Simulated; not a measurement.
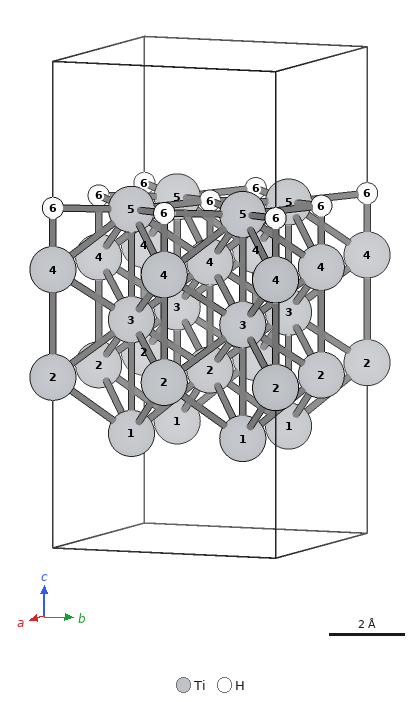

*The input geometry (ball-and-stick view of the 2 × 2 repeat of the cell, with the vacuum cut short, seen slightly off an axis; atoms are numbered from 1 in the order of the input). An atom can appear more than once, as a periodic image.*

**Run report: Ti$_{5}$H, single-point calculation**

Ti$_{5}$H (slab, 6 atoms in the cell), computed with DFT r2SCAN, scalar-relativistic, plane waves, PAW, no spin polarisation.

The structure derives from an entry of the Crystallography Open Database. It belongs to a series of runs on one base structure; here: H lifted by -0.30 A from its best place. Figures and captions count atoms from 1; the log counts them from 0 in places.

### The input
```yaml
crystal:
  lattice:
    - [3.2517897414, 0.0, 0.0]
    - [0.0, 3.2517897414, 0.0]
    - [0.0, 0.0, 25.5035794827]
  atoms:
    - { symbol: Ti, position: [0.5, 0.5, 0.3332865493] }
    - { symbol: Ti, position: [0.0, 0.0, 0.3970381835] }
    - { symbol: Ti, position: [0.5, 0.5, 0.4546167401] }
    - { symbol: Ti, position: [0.0, 0.0, 0.5118512294] }
    - { symbol: Ti, position: [0.5, 0.5, 0.572182928] }
    - { symbol: H, position: [1.0, 1.0, 0.5775677449] }
basis:
  ecutwfc: 500
kpoints:
  mp_grid: { grid: [9, 9, 1] }
hamiltonian:
  xc: r2scan
scf:
  occupations: { method: gaussian, width: 0.1 }
output:
  forces: true
  stress: true
  eigenvalues: true
  write_density: true
  write_potential: true
  elf: true
  volumetric_format: npy
efield:
  axis: 3
  dipole_correction: true
  ramp_width: 0.04
```

Launch command:
```bash
dft run input.yaml --threads 2 --pin off --max-ram 5120MiB --backend cpu --events-out ev --progress --plain --runs-dir out
```

### The program's output
```
Engine: dft, x86_64-unknown-linux-gnu
Pseudopotentials: kind: paw
Pseudopotential: Ti, paw, valence charge 12, recommended cutoff 500 eV (meta_gga), Ti.paw
Pseudopotential: H, paw, valence charge 1, recommended cutoff 500 eV (meta_gga), H.paw
Functional definition: r2SCAN
  parameter k0 = 0.174
  parameter k1 = 0.065
  parameter a1 = 4.9479
  exchange = r2scan_x(k0 = k0, k1 = k1, a1 = a1)
  correlation = r2scan_c
Crystal: 6 atoms, lattice volume = 269.678 Å³
Basis set: ecut = 500 eV, 6809 PW (Γ), exchange–correlation on 96×96×768 points (64 copies of the dense FFT grid, shifted against one another)
Bands: 37, of which v1, the nominal top of the filled ones, is band 31 counted from 1 (30 counted from 0)
Symmetry: 8 space group operations
Space group: P4mm (ITA 99), of the structure as read, at distance tolerance 6.5e-5 Å
k-points: 15 of 81
Non-local potential: Ti, projectors of the file, l = 0: 3, l = 1: 2, l = 2: 3, l = 3: 1
Non-local potential: H, projectors of the file, l = 0: 2, l = 1: 1
PAW form: soft (Blöchl's): semilocal exchange-correlation on the pseudo side does not see the compensation charge
PAW frozen core: Ti, regenerated for the run's functional (the file was generated under x = pbe(κ = 0.804, μ = 0.2195149727645171), c = pbe(β = 0.06672455060314922))
PAW one-centre angular grid: Ti, 590 points (default); XC on 160 Gauss nodes
PAW one-centre angular grid: H, 302 points (default); XC on 160 Gauss nodes
Initial density: superposition of atomic densities (neutral atoms: chi_scale 0, normalization atom), corrected by the library's trained network
Initial wavefunctions: pseudopotential atomic-orbital guess
Functional: x = r2scan, c = r2scan; τ floored in thin density (d = 2e-4 eV/Å³)
SCF iter   1: F=—  HF=-12535.484244 eV  |F-HF|=—  |Δ(HF+E_count)|=         —  Δρ=2.03e-2  dr2=7.69e0  dr2_τ=1.27e-1  ethr=1.77e-3  p=0.041 e·Å  D=2.77e-2 V/Å  ΔV_dip=-0.71 eV  dr2_dipole=6.15e-1  V_vac-E_F(+/−)=2.80/3.50 eV  ⟨swp⟩=9.1  Hψ=2658  notcnv=0
efield: sawtooth ramp at fractional position 0.9354 (placed from the atoms, in the widest stretch of the axis that holds none; the zero of the levels goes with the place), width 0.0400; the density the first Hamiltonian is built on has a dipole p = 0.041 e·Å; the dipole correction subtracts the counter field D = 2.77e-2 V/Å, which shifts the + side's vacuum level by -0.71 eV against the − side's; the planar-averaged density in the ramp window peaks in size at 6.8e-6 e/Å³
preconditioner: auto → LDOS  [metal: Δε(μ)=0.020 eV  Ē_g=2.799 eV  σ=0.100 eV  W_gap=0.11  n_scr=44 (ndim 8)  ℏωp=10.4 eV  f_vac=0.609  D(μ)=8.49/eV (n_scr^D=62)  β→1.0]
SCF iter   2: F=—  HF=-12535.470396 eV  |F-HF|=—  |Δ(HF+E_count)|=   1.38e-2  Δρ=1.34e-2  dr2=2.35e0  dr2_τ=8.69e-2  ethr=1.77e-3  p=-0.005 e·Å  D=-3.39e-3 V/Å  ΔV_dip=0.09 eV  dr2_dipole=1.16e-2  V_vac-E_F(+/−)=3.03/2.94 eV  ⟨swp⟩=3.9  Hψ=1289  notcnv=0  defer=10
SCF iter   3: F=—  HF=-12535.426763 eV  |F-HF|=—  |Δ(HF+E_count)|=   4.36e-2  Δρ=3.51e-3  dr2=1.80e-1  dr2_τ=1.50e-3  ethr=1.77e-3  p=-0.004 e·Å  D=-2.84e-3 V/Å  ΔV_dip=0.07 eV  dr2_dipole=4.89e-2  V_vac-E_F(+/−)=3.27/3.20 eV  ⟨swp⟩=2.2  Hψ=769  notcnv=0  defer=10
SCF iter   4: F=—  HF=-12535.425290 eV  |F-HF|=—  |Δ(HF+E_count)|=   1.47e-3  Δρ=1.32e-3  dr2=1.43e-2  dr2_τ=3.95e-4  ethr=2.95e-4  p=-0.018 e·Å  D=-1.20e-2 V/Å  ΔV_dip=0.30 eV  dr2_dipole=6.42e-5  V_vac-E_F(+/−)=3.48/3.17 eV  ⟨swp⟩=2.1  Hψ=753  notcnv=0  defer=9
SCF iter   5: F=—  HF=-12535.424883 eV  |F-HF|=—  |Δ(HF+E_count)|=   4.07e-4  Δρ=3.75e-4  dr2=2.28e-3  dr2_τ=2.93e-5  ethr=2.35e-5  p=-0.021 e·Å  D=-1.41e-2 V/Å  ΔV_dip=0.36 eV  dr2_dipole=7.03e-6  V_vac-E_F(+/−)=3.55/3.19 eV  ⟨swp⟩=2.0  Hψ=718  notcnv=0  defer=9
SCF iter   6: F=—  HF=-12535.424953 eV  |F-HF|=—  |Δ(HF+E_count)|=   6.99e-5  Δρ=2.09e-4  dr2=3.52e-4  dr2_τ=7.54e-6  ethr=3.74e-6  p=-0.023 e·Å  D=-1.52e-2 V/Å  ΔV_dip=0.39 eV  dr2_dipole=2.41e-6  V_vac-E_F(+/−)=3.60/3.21 eV  ⟨swp⟩=2.0  Hψ=608  notcnv=0  defer=9
SCF iter   7: F=—  HF=-12535.424973 eV  |F-HF|=—  |Δ(HF+E_count)|=   1.98e-5  Δρ=7.97e-5  dr2=4.45e-5  dr2_τ=9.51e-7  ethr=5.76e-7  p=-0.023 e·Å  D=-1.58e-2 V/Å  ΔV_dip=0.40 eV  dr2_dipole=2.57e-6  V_vac-E_F(+/−)=3.63/3.23 eV  ⟨swp⟩=2.0  Hψ=691  notcnv=0  defer=9
SCF iter   8: F=—  HF=-12535.425092 eV  |F-HF|=—  |Δ(HF+E_count)|=   1.19e-4  Δρ=3.29e-5  dr2=1.62e-5  dr2_τ=1.16e-7  ethr=7.29e-8  p=-0.024 e·Å  D=-1.60e-2 V/Å  ΔV_dip=0.41 eV  dr2_dipole=1.92e-6  V_vac-E_F(+/−)=3.64/3.23 eV  ⟨swp⟩=2.2  Hψ=705  notcnv=0  defer=9
SCF iter   9: F=—  HF=-12535.425094 eV  |F-HF|=—  |Δ(HF+E_count)|=   2.09e-6  Δρ=1.37e-5  dr2=2.69e-6  dr2_τ=1.12e-8  ethr=2.66e-8  p=-0.024 e·Å  D=-1.61e-2 V/Å  ΔV_dip=0.41 eV  dr2_dipole=4.01e-7  V_vac-E_F(+/−)=3.64/3.23 eV  ⟨swp⟩=1.9  Hψ=579  notcnv=0  defer=9
SCF iter  10: F=—  HF=-12535.425094 eV  |F-HF|=—  |Δ(HF+E_count)|=   5.09e-7  Δρ=7.31e-6  dr2=4.90e-7  dr2_τ=1.01e-8  ethr=4.40e-9  p=-0.024 e·Å  D=-1.62e-2 V/Å  ΔV_dip=0.41 eV  dr2_dipole=1.32e-7  V_vac-E_F(+/−)=3.64/3.23 eV  ⟨swp⟩=2.3  Hψ=722  notcnv=0  defer=9
SCF iter  11: F=-12535.425094 eV  HF=-12535.425094 eV  |F-HF|=9.13e-8  |Δ(HF+E_count)|=   5.30e-8  Δρ=2.07e-6  dr2=8.02e-8  dr2_τ=8.34e-10  ethr=1.64e-10  p=-0.024 e·Å  D=-1.62e-2 V/Å  ΔV_dip=0.41 eV  dr2_dipole=2.73e-8  V_vac-E_F(+/−)=3.64/3.23 eV  ⟨swp⟩=17.0  Hψ=4363  notcnv=0
SCF 1 converged in 11 iterations: F = -12535.425094 eV  dr2 = 8.02e-8
  greatest PAW one-centre occupation: 1.001 electrons in one spin orbital (limit 2), on the Ti atom at site 3 (counted from 0), in its partial waves of l = 1
```

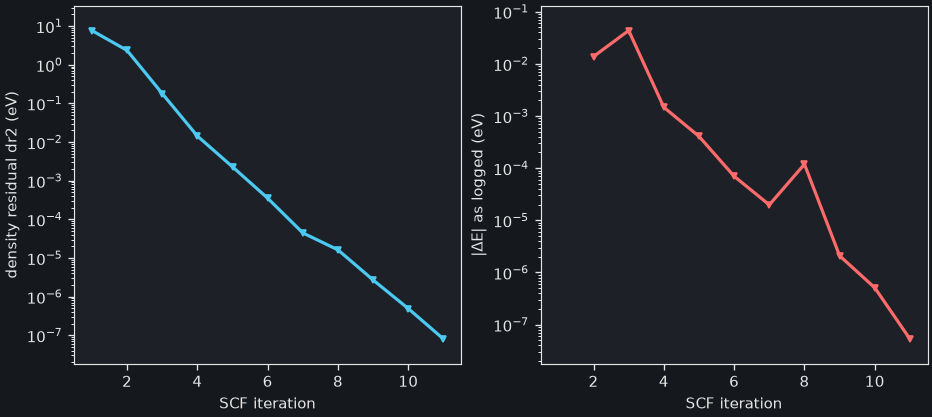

*Convergence of the self-consistent field: density residual dr2 and size of the energy change against the SCF iteration.*

The residual falls at every step.

```
WARN: The output density's exchange-correlation potential varies sharply where the density is thin. Do not read a vacuum level from v_tot or v_xc, or from such a field of the output density. On a cell that repeats whose density bears no net charge and no dipole along the vacuum's axis use v_es (v_loc + v_h of the components); under efield.dipole_correction with no amplitude use v_es + v_field, which holds any external_charges[].barrier, or the levels of the report's work_function block, which leave it out; under a non-zero efield.amplitude the vacuum is tilted and has no level; on a cell that repeats and bears such a dipole with no correction it is tilted too, and efield.dipole_correction with no amplitude gives each side of its ramp a level where efield: is served; in a cell that repeats whose density bears a net charge (total_charge, or a fill off its count) it is curved and has none; of a slab under crystal.periodic whose density bears no net charge use v_es, which has a level on each side, short of where the two are joined; of another it falls or rises all the way out and has none; of a slab beside external_charges read slab_vacuum_level instead, which it has where they leave it neutral. The grid or the basis barely resolves most such structure, and the values can differ between equally converged runs; as a rule a tighter scf.convergence.dr2_threshold does not remove it. Where the density itself ripples (under the LDA too) a higher basis.ecutwfc lessens it. The files hold the spikes' plane waves up to the density's cutoff. Files: v_tot_of_output_density and the like, and their columns of v_z.tsv (output.write_potential); v_xc_of_output_density and the like, and their columns of v_comp_z.tsv (output.write_potential_components). Measured: with its Gaussian average of σ = 0.25 Å subtracted twice, the exchange-correlation potential is over 0.1 eV at 789 of the grid points where the equally averaged density (valence and model cores) is under 1e-3 e/Å³, and 0.475 eV at the most among them, at an averaged density of 1.4e-8 e/Å³. The input density's (outcome.potential() and, of a run that writes arrays, v_tot and v_xc) is over 0.1 eV, so measured, at 325 points of its own thin density, 0.253 eV at the most. See output.write_potential in the manual, Limitations
SCF converged after 11 iterations
Free energy (F): -12535.425094 eV
Harris-Foulkes:  -12535.425094 eV  (|F-HF|=9.13e-8)
Internal energy: -12535.372726 eV  (E = F + TS)
E sigma→0 (E₀):  -12535.398910 eV
Entropy (-TS):   -0.052368 eV (-8.728 meV/atom)
Fermi energy:    2.125545 eV
Dipole field:    D = -0.016021 V/Å  (p = -0.023877 e·Å, saw-weighted, corrected)
Work function:   Φ+ = 3.6421 eV   Φ− = 3.2335 eV
Levels:          The Fermi level and band energies are counted from a zero that moves with the ramp; work functions are not
--- Per-component energies (eV) ---
  E_band       = -1524.327172
  E_kinetic    = 1378.717536
  E_local      = -70827.454903  (includes V_loc(G=0)·N_el)
  E_nonlocal   = 42.286194
  E_hartree    = 34707.853885
  E_xc         = -471.997319
  E_vxc        = -675.064541  (∫ρ·V_xc dr)
  E_paw        = -5286.573525  (= ΣΔE_a)
  E_vpaw       = -905.192693  (= ΣTr[D̂ρ^β])
  E_aug_tail   = 0.000051  (compensation charges beyond the density's cutoff)
  E_vtau       = 46.671583  (kinetic-family band-sum trace: ∫τ·v_τ [+ j·A + Jᵃ·Aᵃ] dr)
  E_efield     = 0.000191  (sawtooth field / dipole correction)
  E_vefield    = 0.010278  (∫n·V_field dr)
  E_ewald      = 27923.062450
  E_core_change = -1.267286  (= ΣΔE_core)
  E_smearing   = -0.052368  (= −TS)
  E_closure    = 0.000000  (closes the sum)
  Σ components = -12535.425094   (vs F -12535.425094, Δ=0.00e0)
--- Forces (eV/Å), atoms counted from 1 ---
  atom   1  Ti     0.00000000     0.00000000     0.44732466
  atom   2  Ti    -0.00000000     0.00000000    -0.79083004
  atom   3  Ti    -0.00000000     0.00000000    -0.24359073
  atom   4  Ti     0.00000000     0.00000000    -1.68804694
  atom   5  Ti     0.00000000     0.00000000    -0.10852777
  atom   6  H     -0.00000000     0.00000000     2.38348354
  max |Σ_I F_I| component: 1.87e-4 eV/Å
--- Stress (GPa, compression-positive) ---
       -1.068992       0.000000       0.000000
        0.000000      -1.068992       0.000000
        0.000000       0.000000       2.650799
  P = ⅓ Tr σ = 0.1709 GPa (1.709 kbar)
--- Band table (eV; the first three rows and the last of 15) ---
  k-point 0: bands = ["-57.4059", "-57.3978", "-56.5928", "-56.4124", "-56.2546", "-32.7042", "-32.6406", "-32.5728", "-32.5728", "-32.4908", "-32.4908", "-31.8849", "-31.8291", "-31.8291", "-31.7881", "-31.5619", "-31.5619", "-31.4597", "-31.2870", "-31.2870", "-5.5331", "-3.4086", "-1.6743", "-0.2905", "-0.2617", "0.0126", "0.6302", "1.8526", "2.0242", "2.3914", "3.0063", "3.0063", "3.0654", "3.2249", "3.2249", "3.4868", "3.5017"]
  k-point 1: bands = ["-57.4040", "-57.3961", "-56.5869", "-56.4107", "-56.2592", "-32.7055", "-32.6428", "-32.5919", "-32.5690", "-32.5083", "-32.4873", "-31.9032", "-31.8793", "-31.8165", "-31.7363", "-31.5877", "-31.5618", "-31.4319", "-31.3025", "-31.3011", "-5.3614", "-3.2070", "-1.5283", "-0.2017", "-0.1578", "0.1189", "0.6736", "1.7752", "2.0513", "2.4022", "2.6631", "2.9124", "3.0519", "3.1034", "3.1503", "3.2907", "3.2935"]
  k-point 2: bands = ["-57.3992", "-57.3917", "-56.5714", "-56.4060", "-56.2723", "-32.7095", "-32.6491", "-32.6391", "-32.5594", "-32.5517", "-32.4786", "-31.9657", "-31.9160", "-31.7810", "-31.6947", "-31.6098", "-31.5608", "-31.3958", "-31.3410", "-31.3349", "-4.8813", "-2.6349", "-1.1541", "-0.0542", "0.0589", "0.3030", "0.8231", "1.6841", "2.0867", "2.2623", "2.3645", "2.4131", "2.8609", "3.0509", "3.1193", "3.2843", "3.4742"]
  k-point 14: bands = ["-57.3792", "-57.3728", "-56.5265", "-56.3796", "-56.2957", "-32.7096", "-32.7096", "-32.6718", "-32.6220", "-32.6184", "-32.6050", "-32.0334", "-32.0282", "-31.8069", "-31.7456", "-31.6639", "-31.6085", "-31.5800", "-31.3064", "-31.2974", "-3.7504", "-0.1857", "0.2419", "0.9079", "1.1376", "1.2514", "1.3018", "1.3737", "1.4166", "1.9678", "2.0085", "2.0243", "2.0313", "3.4898", "3.5055", "3.9290", "3.9779"]
```

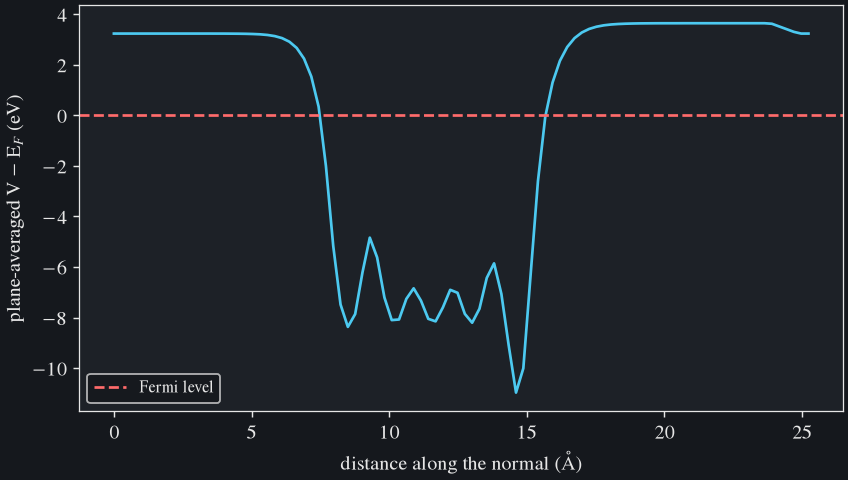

*Plane average of the electrostatic potential energy of an electron across the cell, from the Fermi level.*

The vacuum level lies 3.64 eV above the Fermi level on the upper side and 3.23 eV on the lower.

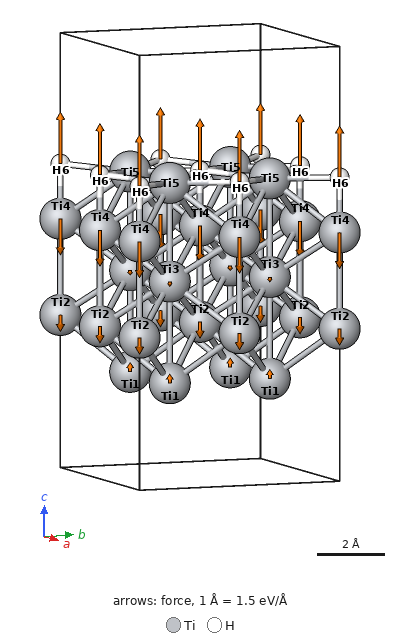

*Forces on the atoms as orange arrows (ball-and-stick view of the 2 × 2 repeat of the cell, with the vacuum cut short, seen slightly off an axis; atoms are numbered from 1 in the order of the input); the smallest are left out.*

The largest act on H6 (2.38 eV/Å); Ti4 (1.69 eV/Å); Ti2 (0.79 eV/Å). The geometry is not a stationary point of this energy.

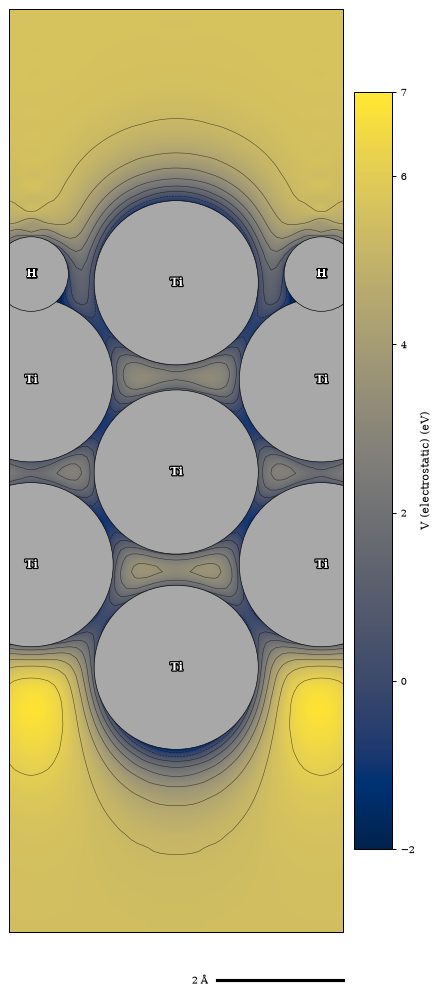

*Electrostatic potential energy of an electron on the (110) plane of the calculation cell, a cut from vacuum to vacuum. Grey discs, where drawn, cover atomic cores.*

Core electrons are frozen (PAW), so the fields are smoothed inside the atomic spheres.

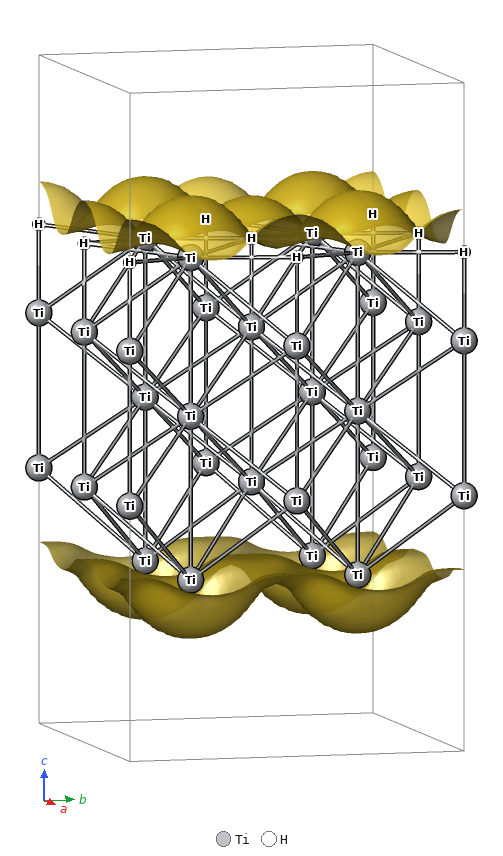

*Isosurface of the valence pseudo-density at 0.15 e/Å³ (yellow), seen slightly off an axis. Sticks mark near contacts.*

At this value the density is joined into sheets; it holds about 95 % of the electrons treated as valence (semicore included). On the grid the lowest density along these lines, outside the cores, is 0.55 e/Å³ (Ti–H, 1.68 Å), 0.22 e/Å³ (Ti–Ti, 2.72 Å), 0.22 e/Å³ (Ti–Ti, 2.77 Å) and 0.2 e/Å³ (Ti–Ti, 2.82 Å).

### Results in brief

- outcome: converged
- electrons treated: 61
- free energy: −12535.4251 eV
- work function, top face: 3.64 eV
- work function, bottom face: 3.23 eV
- Fermi energy: 2.126 eV
- gap on the k-point mesh: none (metallic)
- work function (upper face): 3.64 eV
- largest force (length of the vector): 2.383 eV/Å
- hardware: 2 threads of AMD EPYC (Zen 5), 32 GiB of memory available, shared host
- wall time: 7.7 s (CPU time 15 s)
- peak memory: 0.93 GiB

Warnings of the run: the exchange-correlation potential is rough where the density is thin.
